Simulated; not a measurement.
## Run report: LiP24, geometry relaxation (part 1 of 2)

- system: LiP24 (defect cell, 25 atoms in the cell)
- method: DFT PBE+D3(BJ), scalar-relativistic, plane waves, PAW, no spin polarisation

The structure derives from an entry of the Crystallography Open Database. It belongs to a series of runs on one base structure; here: Li interstitial, charge +0, atoms relaxed. Figures and captions count atoms from 1; the log counts them from 0 in places.

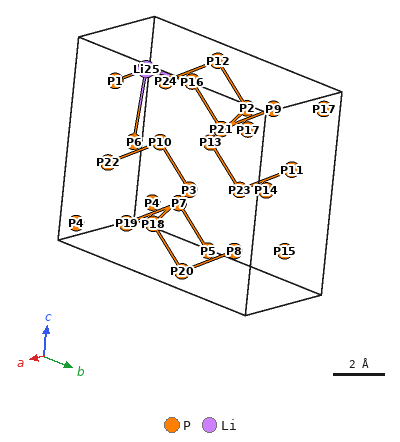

The starting structure (ball-and-stick view of the cell of the calculation, seen slightly off an axis; atoms are numbered from 1 in the order of the input). An atom can appear more than once, as a periodic image.

The input
```yaml
crystal:
  lattice:
    - [4.9837864846, 5.0957604091, 4.1668618004]
    - [-4.9837864846, -5.0957604091, 4.1668618004]
    - [4.9837864846, -5.0957604091, -4.1668618004]
  atoms:
    - { symbol: P, position: [0.6307152685, 0.0704289464, 0.7730470113] }
    - { symbol: P, position: [0.1307152685, 0.5704289464, 0.7730470113] }
    - { symbol: P, position: [0.7973819351, 0.5704289464, 0.4397136779] }
    - { symbol: P, position: [0.9640486018, 0.0704289464, 0.1063803446] }
    - { symbol: P, position: [0.4640486018, 0.5704289464, 0.1063803446] }
    - { symbol: P, position: [0.2973819351, 0.0704289464, 0.4397136779] }
    - { symbol: P, position: [0.4526180649, 0.3923317428, 0.2730470113] }
    - { symbol: P, position: [0.9526180649, 0.8923317428, 0.2730470113] }
    - { symbol: P, position: [0.6192847315, 0.8923317428, 0.9397136779] }
    - { symbol: P, position: [0.7859513982, 0.3923317428, 0.6063803446] }
    - { symbol: P, position: [0.2859513982, 0.8923317428, 0.6063803446] }
    - { symbol: P, position: [0.1192847315, 0.3923317428, 0.9397136779] }
    - { symbol: P, position: [0.2026180649, 0.4295710536, 0.5602863221] }
    - { symbol: P, position: [0.7026180649, 0.9295710536, 0.5602863221] }
    - { symbol: P, position: [0.3692847315, 0.9295710536, 0.2269529887] }
    - { symbol: P, position: [0.5359513982, 0.4295710536, 0.8936196554] }
    - { symbol: P, position: [0.0359513982, 0.9295710536, 0.8936196554] }
    - { symbol: P, position: [0.8692847315, 0.4295710536, 0.2269529887] }
    - { symbol: P, position: [0.3807152685, 0.1076682572, 0.0602863221] }
    - { symbol: P, position: [0.8807152685, 0.6076682572, 0.0602863221] }
    - { symbol: P, position: [0.5473819351, 0.6076682572, 0.7269529887] }
    - { symbol: P, position: [0.7140486018, 0.1076682572, 0.3936196554] }
    - { symbol: P, position: [0.2140486018, 0.6076682572, 0.3936196554] }
    - { symbol: P, position: [0.0473819351, 0.1076682572, 0.7269529887] }
    - { symbol: Li, position: [0.4552989272, 0.1564167833, 0.8447803954] }
basis:
  ecutwfc: 420
  xc_grid: 2
kpoints:
  mp_grid: { grid: [4, 4, 4], shift: [0.5, 0.5, 0.5] }
hamiltonian:
  xc: pbe
  dispersion: d3bj
scf:
  occupations: { method: gaussian, width: 0.1 }
output:
  forces: true
  stress: false
  eigenvalues: true
  write_density: true
  write_potential: true
  elf: true
  volumetric_format: npy
relax:
  adjacent_minimum: "off"
  f_tol: 0.02
  max_steps: 60
```

Hardware: 4 threads of Arm Neoverse V1, 24 GiB of memory available, shared host.

Run as:
```bash
dft run input.yaml --threads 4 --pin off --max-ram 10240MiB --backend cpu --events-out ev --progress --plain --runs-dir out
```

Log
```
Engine: dft, aarch64-unknown-linux-gnu
Pseudopotentials: kind: paw
Pseudopotential: P, paw, valence charge 5, recommended cutoff 420 eV (normal), P.paw
Pseudopotential: Li, paw, valence charge 3, recommended cutoff 420 eV (normal), Li.paw
Functional definition: PBE
  parameter kappa = 0.804
  parameter beta = 0.06672455060314922
  exchange = pbe_x(kappa = kappa, mu = beta*pi^2/3)
  correlation = pbe_c(beta = beta)
Crystal: 25 atoms, lattice volume = 423.290 Å³
Basis set: ecut = 420 eV, 8221 PW (Γ), exchange–correlation on 120×120×120 points (8 copies of the dense FFT grid, shifted against one another)
Bands: 87, of which v1, the nominal top of the filled ones, is band 62 counted from 1 (61 counted from 0)
Symmetry: 1 space group operations
Space group: P1 (ITA 1), of the structure as read, at distance tolerance 7.5e-5 Å
k-points: 32 of 64 (time reversal used)
Non-local potential: P, projectors of the file, l = 0: 2, l = 1: 2, l = 2: 2
Non-local potential: Li, projectors of the file, l = 0: 3, l = 1: 2, l = 2: 1
PAW form: soft (Blöchl's): semilocal exchange-correlation on the pseudo side does not see the compensation charge
PAW one-centre angular grid: P, 110 points (default); XC on 64 Gauss nodes
PAW one-centre angular grid: Li, 110 points (default); XC on 64 Gauss nodes
Initial density: superposition of atomic densities (neutral atoms: chi_scale 0, normalization atom), corrected by the library's trained network
Initial wavefunctions: pseudopotential atomic-orbital guess
Functional: x = pbe(κ = 0.804, μ = 0.2195149727645171), c = pbe(β = 0.06672455060314922)
SCF iter   1: F=—  HF=-18348.595520 eV  |F-HF|=—  |Δ(HF+E_count)|=         —  Δρ=2.88e-3  dr2=3.61e-2  ethr=1.77e-3  ⟨swp⟩=9.3  Hψ=16763  notcnv=0  defer=4
preconditioner: auto → Kerker (q_TF=auto, 2.220 Å⁻¹)  [metal: Δε(μ)=0.025 eV  Ē_g=9.053 eV  σ=0.100 eV  W_gap=0.14  n_scr=70 (ndim 8)  ℏωp=19.9 eV  f_vac=0.000  D(μ)=4.50/eV (n_scr^D=16)]
SCF iter   2: F=—  HF=-18348.590139 eV  |F-HF|=—  |Δ(HF+E_count)|=   5.38e-3  Δρ=1.71e-3  dr2=1.35e-2  ethr=2.94e-5  ⟨swp⟩=2.0  Hψ=4194  notcnv=0  defer=6
SCF iter   3: F=—  HF=-18348.589092 eV  |F-HF|=—  |Δ(HF+E_count)|=   1.05e-3  Δρ=2.94e-4  dr2=5.25e-4  ethr=1.10e-5  ⟨swp⟩=2.0  Hψ=3560  notcnv=0  defer=6
SCF iter   4: F=—  HF=-18348.589051 eV  |F-HF|=—  |Δ(HF+E_count)|=   4.15e-5  Δρ=1.43e-4  dr2=1.40e-4  ethr=4.27e-7  ⟨swp⟩=2.2  Hψ=3976  notcnv=0  defer=6
iter 5 did not close the SCF: its close was put off for the readings that it lacked (scf_convergence_deferred on its scf_iter line)
SCF iter   5: F=-18348.589051 eV  HF=-18348.589051 eV  |F-HF|=2.81e-7  |Δ(HF+E_count)|=   8.95e-8  Δρ=2.43e-5  dr2=3.18e-6  ethr=1.14e-7  ⟨swp⟩=2.0  Hψ=3478  notcnv=0  defer=6
SCF iter   6: F=-18348.589051 eV  HF=-18348.589052 eV  |F-HF|=3.27e-7  |Δ(HF+E_count)|=   6.61e-7  Δρ=7.58e-6  dr2=5.89e-7  ethr=2.58e-9  ⟨swp⟩=18.6  Hψ=28318  notcnv=0
SCF 1 converged in 6 iterations: F = -18348.589051 eV  dr2 = 5.89e-7
  greatest PAW one-centre occupation: 1.001 electrons in one spin orbital (limit 2), on the Li atom at site 24 (counted from 0), in its partial waves of l = 0
relax step   1: F+E_penalty+E_count = -18348.58905120 eV  Δ(F+E_penalty+E_count) = +0.000e0 eV  max|allowed force component| = 2.755e0 eV/Å  Δτ_max = 0.0000 Å  (6 SCF iters, dr2 threshold 1.00e-5 eV, accepted)
Initial density: handed on by an earlier stage of this run
Initial wavefunctions: those handed on with the density
iter 1 solved again at ethr=1.39e-4 eV; its pass at ethr=3.10e-3 eV (dr2=1.71e-1 eV) is discarded
SCF iter   1: F=—  HF=-18349.532752 eV  |F-HF|=—  |Δ(HF+E_count)|=         —  Δρ=7.55e-3  dr2=1.71e-1  ethr=1.39e-4  ⟨swp⟩=2.0  Hψ=12461  notcnv=0  defer=486
preconditioner: auto → Kerker (q_TF=auto, 2.220 Å⁻¹)  [metal: Δε(μ)=0.025 eV  Ē_g=9.032 eV  σ=0.100 eV  W_gap=0.14  n_scr=70 (ndim 8)  ℏωp=19.9 eV  f_vac=0.000  D(μ)=4.58/eV (n_scr^D=16)]
SCF iter   2: F=—  HF=-18349.508950 eV  |F-HF|=—  |Δ(HF+E_count)|=   2.38e-2  Δρ=4.46e-3  dr2=6.59e-2  ethr=1.39e-4  ⟨swp⟩=1.0  Hψ=2252  notcnv=0  defer=486
SCF iter   3: F=—  HF=-18349.497553 eV  |F-HF|=—  |Δ(HF+E_count)|=   1.14e-2  Δρ=5.95e-4  dr2=1.40e-3  ethr=5.36e-5  ⟨swp⟩=2.1  Hψ=3832  notcnv=0  defer=486
SCF iter   4: F=—  HF=-18349.497410 eV  |F-HF|=—  |Δ(HF+E_count)|=   1.44e-4  Δρ=1.49e-4  dr2=2.12e-4  ethr=1.14e-6  ⟨swp⟩=2.2  Hψ=4630  notcnv=0  defer=488
SCF iter   5: F=-18349.497361 eV  HF=-18349.497390 eV  |F-HF|=2.88e-5  |Δ(HF+E_count)|=   1.99e-5  Δρ=6.22e-5  dr2=4.33e-5  ethr=8.13e-8  ⟨swp⟩=20.9  Hψ=29240  notcnv=0
SCF 2 converged in 5 iterations: F = -18349.497361 eV  dr2 = 4.33e-5
  Residual-converged pass: ⟨swp⟩=1.0  Hψ=2912  notcnv=0  max |occ|·‖R‖ = 7.0e-9 eV (tolerance 1.0e-8 eV)  dr2=4.33e-5  dr2_onsite=2.60e-7  max |Δocc| = 7.4e-11
  greatest PAW one-centre occupation: 1.000 electrons in one spin orbital (limit 2), on the Li atom at site 24 (counted from 0), in its partial waves of l = 0
relax step   2: F+E_penalty+E_count = -18349.49736100 eV  Δ(F+E_penalty+E_count) = -9.083e-1 eV  max|allowed force component| = 1.457e0 eV/Å  Δτ_max = 0.1397 Å  (5 SCF iters, dr2 threshold 1.00e-4 eV, accepted)
SCF iter   1: F=—  HF=-18350.005612 eV  |F-HF|=—  |Δ(HF+E_count)|=         —  Δρ=8.41e-3  dr2=2.85e-1  ethr=1.83e-3  ⟨swp⟩=6.5  Hψ=8787  notcnv=0  defer=429
preconditioner: auto → Kerker (q_TF=auto, 2.220 Å⁻¹)  [metal: Δε(μ)=0.007 eV  Ē_g=9.037 eV  σ=0.100 eV  W_gap=0.04  n_scr=70 (ndim 8)  ℏωp=19.9 eV  f_vac=0.000  D(μ)=4.15/eV (n_scr^D=16)]
SCF iter   2: F=—  HF=-18349.958270 eV  |F-HF|=—  |Δ(HF+E_count)|=   4.73e-2  Δρ=4.82e-3  dr2=9.81e-2  ethr=2.32e-4  ⟨swp⟩=2.3  Hψ=4198  notcnv=0  defer=439
SCF iter   3: F=—  HF=-18349.939375 eV  |F-HF|=—  |Δ(HF+E_count)|=   1.89e-2  Δρ=5.48e-4  dr2=2.81e-3  ethr=7.98e-5  ⟨swp⟩=2.1  Hψ=3654  notcnv=0  defer=439
SCF iter   4: F=—  HF=-18349.939277 eV  |F-HF|=—  |Δ(HF+E_count)|=   9.82e-5  Δρ=2.47e-4  dr2=5.89e-4  ethr=2.28e-6  ⟨swp⟩=2.0  Hψ=3941  notcnv=0  defer=452
SCF iter   5: F=-18349.939223 eV  HF=-18349.939235 eV  |F-HF|=1.23e-5  |Δ(HF+E_count)|=   4.13e-5  Δρ=5.66e-5  dr2=3.06e-5  ethr=8.13e-8  ⟨swp⟩=21.5  Hψ=33761  notcnv=0
SCF 3 converged in 5 iterations: F = -18349.939223 eV  dr2 = 3.06e-5
relax step   3: F+E_penalty+E_count = -18349.93922302 eV  Δ(F+E_penalty+E_count) = -4.419e-1 eV  max|allowed force component| = 2.426e-1 eV/Å  Δτ_max = 0.2000 Å  (5 SCF iters, dr2 threshold 1.00e-4 eV, accepted)
SCF iter   1: F=—  HF=-18350.048518 eV  |F-HF|=—  |Δ(HF+E_count)|=         —  Δρ=4.24e-3  dr2=1.38e-1  ethr=7.66e-4  ⟨swp⟩=4.9  Hψ=6342  notcnv=0  defer=546
preconditioner: auto → Kerker (q_TF=auto, 2.220 Å⁻¹)  [metal: Δε(μ)=0.019 eV  Ē_g=9.043 eV  σ=0.100 eV  W_gap=0.11  n_scr=70 (ndim 8)  ℏωp=19.9 eV  f_vac=0.000  D(μ)=4.16/eV (n_scr^D=16)]
SCF iter   2: F=—  HF=-18350.029869 eV  |F-HF|=—  |Δ(HF+E_count)|=   1.86e-2  Δρ=2.39e-3  dr2=4.83e-2  ethr=1.12e-4  ⟨swp⟩=2.0  Hψ=3663  notcnv=0  defer=546
SCF iter   3: F=—  HF=-18350.020007 eV  |F-HF|=—  |Δ(HF+E_count)|=   9.86e-3  Δρ=3.97e-4  dr2=1.78e-3  ethr=3.93e-5  ⟨swp⟩=2.1  Hψ=3365  notcnv=0  defer=546
SCF iter   4: F=—  HF=-18350.019697 eV  |F-HF|=—  |Δ(HF+E_count)|=   3.10e-4  Δρ=1.50e-4  dr2=1.75e-4  ethr=1.44e-6  ⟨swp⟩=2.0  Hψ=4216  notcnv=0  defer=546
SCF iter   5: F=—  HF=-18350.019702 eV  |F-HF|=—  |Δ(HF+E_count)|=   5.35e-6  Δρ=3.48e-5  dr2=9.29e-6  ethr=1.42e-7  ⟨swp⟩=2.0  Hψ=4476  notcnv=0  defer=546
SCF iter   6: F=-18350.019703 eV  HF=-18350.019704 eV  |F-HF|=4.02e-7  |Δ(HF+E_count)|=   1.38e-6  Δρ=1.08e-5  dr2=1.07e-6  ethr=2.99e-9  ⟨swp⟩=22.6  Hψ=31078  notcnv=0
SCF 4 converged in 6 iterations: F = -18350.019703 eV  dr2 = 1.07e-6
relax step   4: F+E_penalty+E_count = -18350.01970329 eV  Δ(F+E_penalty+E_count) = -8.048e-2 eV  max|allowed force component| = 1.940e-1 eV/Å  Δτ_max = 0.2000 Å  (6 SCF iters, dr2 threshold 3.68e-6 eV, accepted)
SCF iter   1: F=—  HF=-18350.102773 eV  |F-HF|=—  |Δ(HF+E_count)|=         —  Δρ=4.02e-3  dr2=1.40e-1  ethr=1.04e-3  ⟨swp⟩=4.8  Hψ=6187  notcnv=0  defer=537
preconditioner: auto → Kerker (q_TF=auto, 2.220 Å⁻¹)  [metal: Δε(μ)=0.032 eV  Ē_g=9.041 eV  σ=0.100 eV  W_gap=0.18  n_scr=70 (ndim 8)  ℏωp=19.9 eV  f_vac=0.000  D(μ)=4.29/eV (n_scr^D=16)]
SCF iter   2: F=—  HF=-18350.083161 eV  |F-HF|=—  |Δ(HF+E_count)|=   1.96e-2  Δρ=2.25e-3  dr2=4.83e-2  ethr=1.14e-4  ⟨swp⟩=2.1  Hψ=3704  notcnv=0  defer=533
SCF iter   3: F=—  HF=-18350.072998 eV  |F-HF|=—  |Δ(HF+E_count)|=   1.02e-2  Δρ=3.95e-4  dr2=1.81e-3  ethr=3.93e-5  ⟨swp⟩=2.0  Hψ=3382  notcnv=0  defer=533
SCF iter   4: F=—  HF=-18350.072628 eV  |F-HF|=—  |Δ(HF+E_count)|=   3.70e-4  Δρ=1.43e-4  dr2=1.46e-4  ethr=1.47e-6  ⟨swp⟩=2.0  Hψ=4311  notcnv=0  defer=533
SCF iter   5: F=—  HF=-18350.072636 eV  |F-HF|=—  |Δ(HF+E_count)|=   8.64e-6  Δρ=3.24e-5  dr2=8.74e-6  ethr=1.19e-7  ⟨swp⟩=2.0  Hψ=4493  notcnv=0  defer=533
SCF iter   6: F=-18350.072637 eV  HF=-18350.072638 eV  |F-HF|=3.81e-7  |Δ(HF+E_count)|=   1.26e-6  Δρ=1.03e-5  dr2=9.78e-7  ethr=1.91e-9  ⟨swp⟩=22.3  Hψ=30872  notcnv=0
SCF 5 converged in 6 iterations: F = -18350.072637 eV  dr2 = 9.78e-7
relax step   5: F+E_penalty+E_count = -18350.07263735 eV  Δ(F+E_penalty+E_count) = -5.293e-2 eV  max|allowed force component| = 1.068e-1 eV/Å  Δτ_max = 0.2000 Å  (6 SCF iters, dr2 threshold 2.35e-6 eV, accepted)
SCF iter   1: F=—  HF=-18350.103448 eV  |F-HF|=—  |Δ(HF+E_count)|=         —  Δρ=3.14e-3  dr2=7.22e-2  ethr=6.62e-4  ⟨swp⟩=3.2  Hψ=5949  notcnv=0  defer=541
preconditioner: auto → Kerker (q_TF=auto, 2.220 Å⁻¹)  [metal: Δε(μ)=0.034 eV  Ē_g=9.041 eV  σ=0.100 eV  W_gap=0.19  n_scr=70 (ndim 8)  ℏωp=19.9 eV  f_vac=0.000  D(μ)=4.37/eV (n_scr^D=16)]
SCF iter   2: F=—  HF=-18350.093462 eV  |F-HF|=—  |Δ(HF+E_count)|=   9.99e-3  Δρ=1.78e-3  dr2=2.46e-2  ethr=5.87e-5  ⟨swp⟩=2.0  Hψ=3726  notcnv=0  defer=540
SCF iter   3: F=—  HF=-18350.088539 eV  |F-HF|=—  |Δ(HF+E_count)|=   4.92e-3  Δρ=2.74e-4  dr2=8.49e-4  ethr=2.00e-5  ⟨swp⟩=2.0  Hψ=3380  notcnv=0  defer=540
SCF iter   4: F=—  HF=-18350.088356 eV  |F-HF|=—  |Δ(HF+E_count)|=   1.83e-4  Δρ=1.04e-4  dr2=7.95e-5  ethr=6.91e-7  ⟨swp⟩=2.0  Hψ=4234  notcnv=0  defer=540
SCF iter   5: F=—  HF=-18350.088357 eV  |F-HF|=—  |Δ(HF+E_count)|=   1.01e-6  Δρ=2.22e-5  dr2=4.96e-6  ethr=6.46e-8  ⟨swp⟩=2.0  Hψ=4256  notcnv=0  defer=540
SCF iter   6: F=-18350.088357 eV  HF=-18350.088357 eV  |F-HF|=1.96e-7  |Δ(HF+E_count)|=   2.41e-7  Δρ=7.08e-6  dr2=4.72e-7  ethr=2.81e-9  ⟨swp⟩=21.4  Hψ=28614  notcnv=0
SCF 6 converged in 6 iterations: F = -18350.088357 eV  dr2 = 4.72e-7
  Residual-converged pass: ⟨swp⟩=1.1  Hψ=2914  notcnv=0  max |occ|·‖R‖ = 7.0e-9 eV (tolerance 1.0e-8 eV)  dr2=4.72e-7  dr2_onsite=1.49e-8  max |Δocc| = 5.8e-11
relax step   6: F+E_penalty+E_count = -18350.08835672 eV  Δ(F+E_penalty+E_count) = -1.572e-2 eV  max|allowed force component| = 1.822e-2 eV/Å  Δτ_max = 0.1366 Å  (6 SCF iters, dr2 threshold 3.46e-6 eV, accepted)
iter 1 solved again at ethr=3.84e-10 eV; its pass at ethr=3.10e-3 eV (dr2=4.72e-7 eV) is discarded
SCF iter   1: F=—  HF=-18350.088360 eV  |F-HF|=—  |Δ(HF+E_count)|=         —  Δρ=7.10e-6  dr2=4.72e-7  ethr=3.84e-10  ⟨swp⟩=1.0  Hψ=6720  notcnv=0
preconditioner: auto → Kerker (q_TF=auto, 2.220 Å⁻¹)  [metal: Δε(μ)=0.035 eV  Ē_g=9.036 eV  σ=0.100 eV  W_gap=0.19  n_scr=70 (ndim 8)  ℏωp=19.9 eV  f_vac=0.000  D(μ)=4.37/eV (n_scr^D=16)]
SCF iter   2: F=—  HF=-18350.088357 eV  |F-HF|=—  |Δ(HF+E_count)|=   2.77e-6  Δρ=4.48e-6  dr2=2.03e-7  ethr=3.84e-10  ⟨swp⟩=1.0  Hψ=2247  notcnv=0
SCF iter   3: F=-18350.088357 eV  HF=-18350.088357 eV  |F-HF|=8.03e-9  |Δ(HF+E_count)|=   2.63e-8  Δρ=1.27e-6  dr2=2.14e-8  ethr=8.13e-11  ⟨swp⟩=10.0  Hψ=16598  notcnv=0
SCF 7 converged in 3 iterations: F = -18350.088357 eV  dr2 = 2.14e-8
relax step   7: F+E_penalty+E_count = -18350.08835694 eV  Δ(F+E_penalty+E_count) = -2.194e-7 eV  max|allowed force component| = 1.819e-2 eV/Å  Δτ_max = 0.0000 Å  (3 SCF iters, accepted)
```

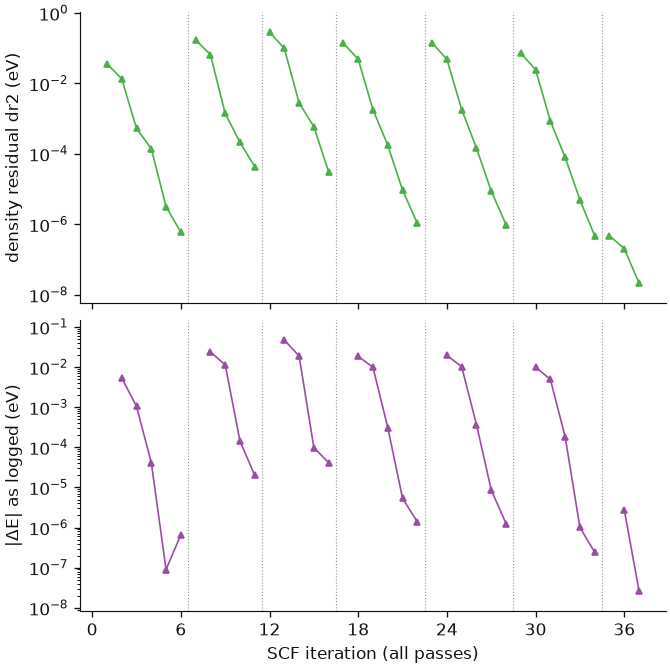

Convergence of the self-consistent field: density residual dr2 and size of the energy change against the SCF iteration. The dotted lines part the SCF passes of the relaxation: geometry steps, rejected trials and re-solves on a re-selected basis. The 7 passes take 3 to 6 iterations each, 37 in all.

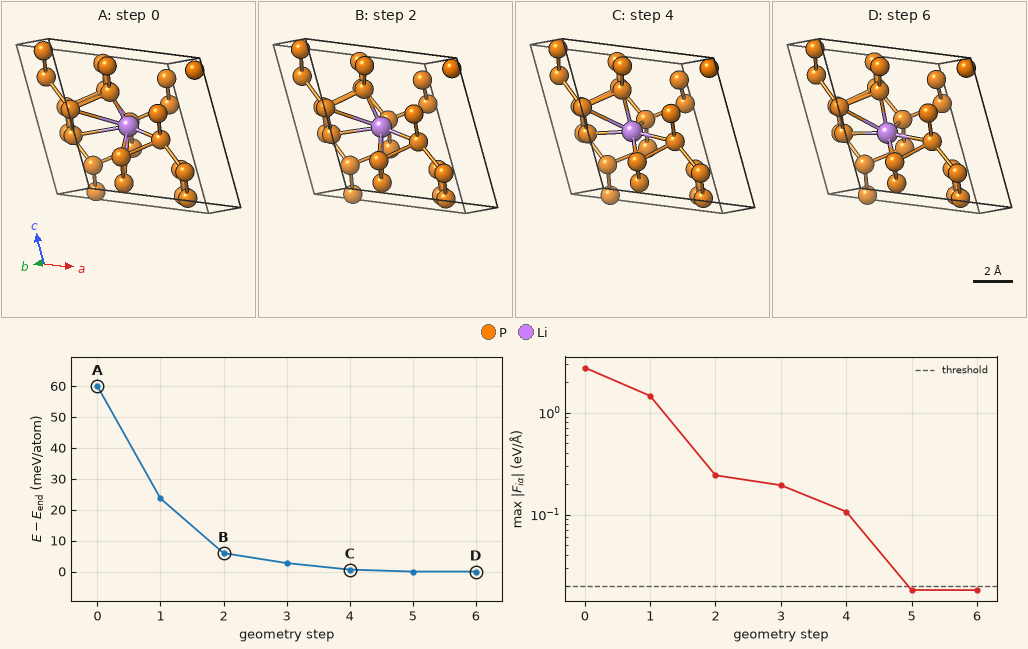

Frames of the relaxation (ball-and-stick view of the cell of the calculation (origin shifted), seen at an oblique angle) above the curves, on which the letters mark them (the first geometry is step 0 here and step 1 in the log).

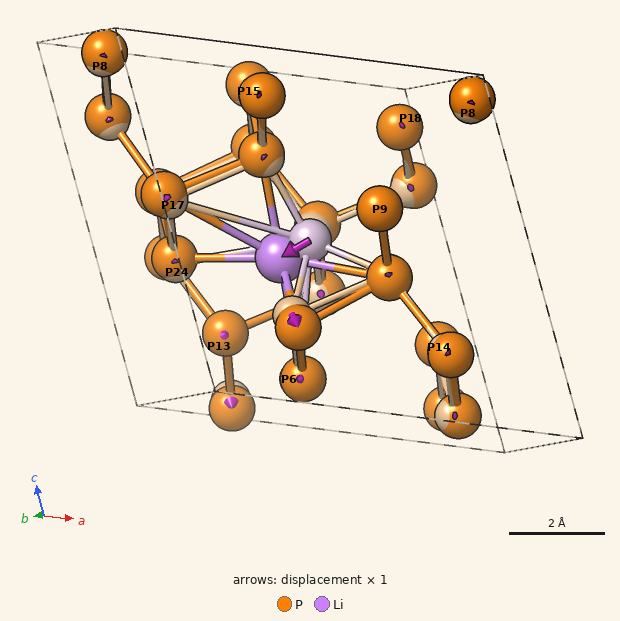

Start (faint) and end (solid) with the displacements as pink arrows, at true length (ball-and-stick view of the cell of the calculation (origin shifted), seen at an oblique angle). The atom that moves furthest is Li25 (0.73 Å). Largest moves by element: Li 0.73 Å, P 0.40 Å. The lattice vectors keep their values. Among the contacts that change: P24–Li25 3.026 → 2.366 Å, P1–Li25 2.056 → 2.626 Å, P6–Li25 2.997 → 2.637 Å, P16–Li25 1.908 → 2.228 Å. Among the angles that change: P23–P11–Li25 156.9° → 176.2°, P21–P16–Li25 136.4° → 117.6°, P6–P11–Li25 89.8° → 72.4°. Over 6 geometry steps the energy falls by 60.0 meV per atom. The largest force component goes from 2.8 to 0.018 eV/Å. (Atoms are counted from 1 in the order of the input.)

```
SCF converged after 3 iterations
Free energy (F): -18350.088357 eV
Harris-Foulkes:  -18350.088357 eV  (|F-HF|=8.03e-9)
Internal energy: -18350.066499 eV  (E = F + TS)
E sigma→0 (E₀):  -18350.077428 eV
Entropy (-TS):   -0.021858 eV (-0.874 meV/atom)
Fermi energy:    9.078210 eV
--- Per-component energies (eV) ---
  E_band       = 162.857188
  E_kinetic    = 1721.230353
  E_local      = -1385.505797  (includes V_loc(G=0)·N_el)
  E_nonlocal   = 781.513083
  E_hartree    = 358.981424
  E_xc         = -1490.876383
  E_vxc        = -1478.802856  (∫ρ·V_xc dr)
  E_paw        = -13685.170146  (= ΣΔE_a)
  E_vpaw       = -193.540675  (= ΣTr[D̂ρ^β])
  E_aug_tail   = 0.000089  (compensation charges beyond the density's cutoff)
  E_ewald      = -4640.142500
  E_disp       = -10.096623  (pairwise vdW)
  E_smearing   = -0.021858  (= −TS)
  E_closure    = -0.000000  (closes the sum)
  Σ components = -18350.088357   (vs F -18350.088357, Δ=0.00e0)
```

Cost: the PBE+D3(BJ) relaxation behind this (25 atoms in its input) took 6.9 min (wall time) on 4 threads of Arm Neoverse V1. The machine was shared, so the time is rough. The program was a development build.
